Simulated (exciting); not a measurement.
Consider MgSe, space group P6_3mc.

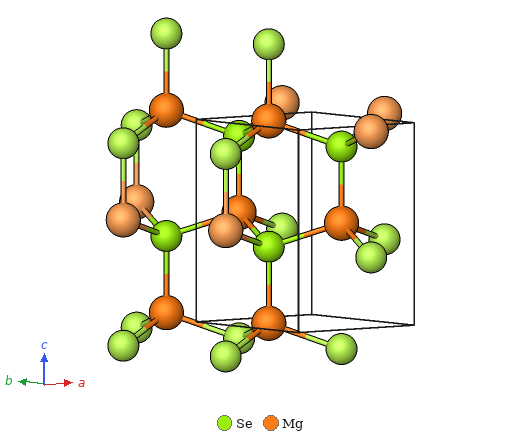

The structure (selenium green, magnesium orange). 1×2×1 cells are drawn. Some periodic images of atoms are drawn too.

```
Se Mg
1.0
     4.22147    0.00000    0.00000
    -2.11073    3.65590    0.00000
     0.00000    0.00000    6.81672
Se Mg
2 2
Direct
  0.33333 0.66667 0.37669
  0.66667 0.33333 0.87669
  0.33333 0.66667 0.99831
  0.66667 0.33333 0.49831
```

Absorber: atom 1, with 4 Mg at 2.57 Å (tetrahedral, site symmetry 3m). Method: exciting, all-electron LAPW+lo, LDA, exchange and screened direct term (singlet BSE), 4×4×2 shifted k points, 36 conduction bands, |G+q| up to 3 bohr⁻¹, full RPA screening with nempty = 67, Lorentzian half width 1.17 eV.

Predict the Se K near-edge structure at this level.

Bound core exciton? Undecided on this mesh: the first bright state (over 5 % of the brightest) lies at 0.54 eV from the Kohn–Sham onset and at -0.50 eV from the lowest bare transition of its own mesh; weaker or dark states reach down to -0.06 eV. Maxima (height): 2.2 eV (1.00) and 13.3 eV (0.48).

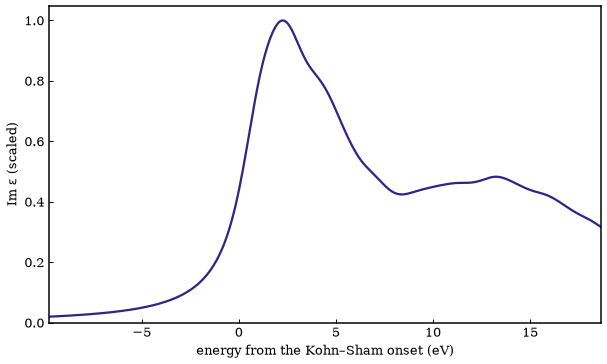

Energy from the Kohn–Sham onset, core level to the lowest empty state found on the meshes used; Im ε in relative units.

With 32 k points the binding energies are rough, and fine structure above the first lines is partly noise of the mesh. Exchange and the short-range direct term aren't converged in the kernel cutoff. The zero comes from the unshifted 4×4×2 ground-state mesh; it is exact only where the band minimum lies on that mesh. The structure is a Materials Project entry, computed there, and may be a hypothetical form.

Measured cost of this study's runs, whether or not they are used above (exciting, LDA, LAPW, MgSe, 4 atoms, k-mesh 4×4×2), all on 2 MPI ranks of Intel Xeon at 2.70GHz, shared host:

| run | empty bands | runs | wall time |
| --- | --- | --- | --- |
| SCF | – | 2 | 32 to 33 s each |
| core-level BSE | 36 | 1 | 33 min |

Each time is that of one step. Some steps read the files of earlier runs, which need not all be listed here.

[Banner, clock and machine lines of the logs are left out without a mark of their own.]

[Logs are printed without paths, hosts, clocks, repeated set-up lines and the standing remarks that a program may print on its own settings, such as how far it seeks lower states.]

[Hosts, paths, dates, database ids (printed as entryN), source tags and the programs' standing remarks are cut or masked in the printed files.]
